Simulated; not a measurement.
# MgTl: phonons at three volumes

MgTl in the cubic space group Pm3̄m; a = 3.623 Å. Phonons computed with PBEsol in the unnamed code at this volume V and at 0.97 and 1.03 V.

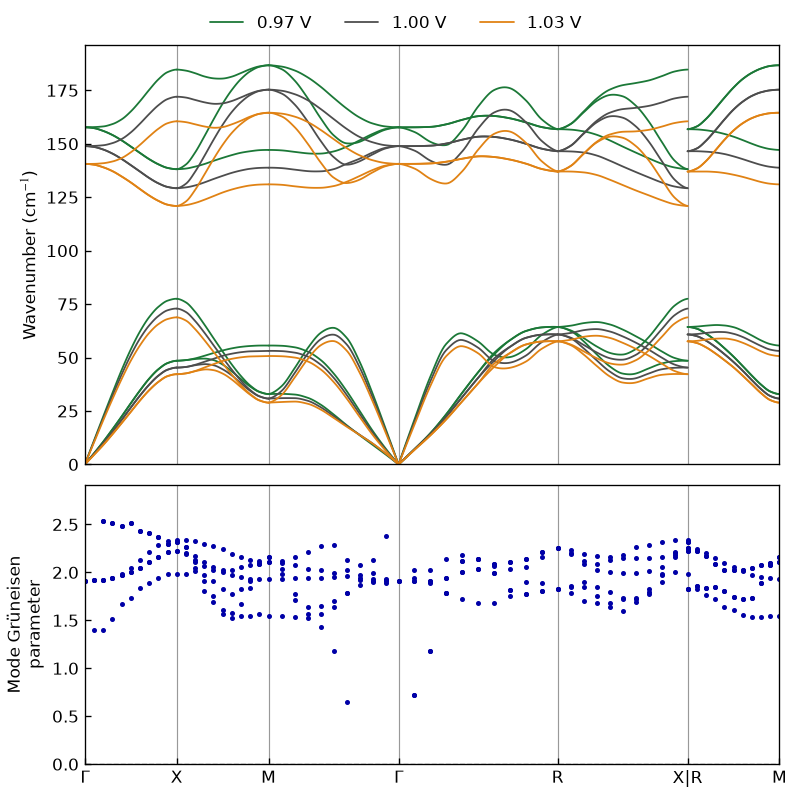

From 97 to 103 % of the volume the highest frequency goes from 187 cm⁻¹ to 164 cm⁻¹. Not every branch softens on expansion: branch 1 between Γ and M, about 10 % of the way from Γ hardens. The lower panel gives the mode Grüneisen parameters, −d ln ω / d ln V, one dot for each branch and wavevector. Their median on this path is 1.99. The lowest, −1.1, is negative: that mode hardens when the crystal expands.

Wall times in the study that this comes from, which may hold more runs than are used here (unnamed code, PBEsol, MgTl, 2 atoms, cutoff 420 eV), all on 4 threads of Arm Neoverse V1, shared host:

| run | k-mesh | q-mesh | runs | wall time |
| --- | --- | --- | --- | --- |
| SCF | 6×6×6 | – | 1 | 1 s |
| cell relaxation | 12×12×12 | – | 2 | 3.4 s each |
| DFPT phonons | 12×12×12 | – | 1 | 11 s |
| DFPT phonons | 12×12×12 | 4×4×4 | 3 | 3.9 to 5.3 min each |
| SCF | 12×12×12 | – | 2 | 0.96 to 1.1 s each |
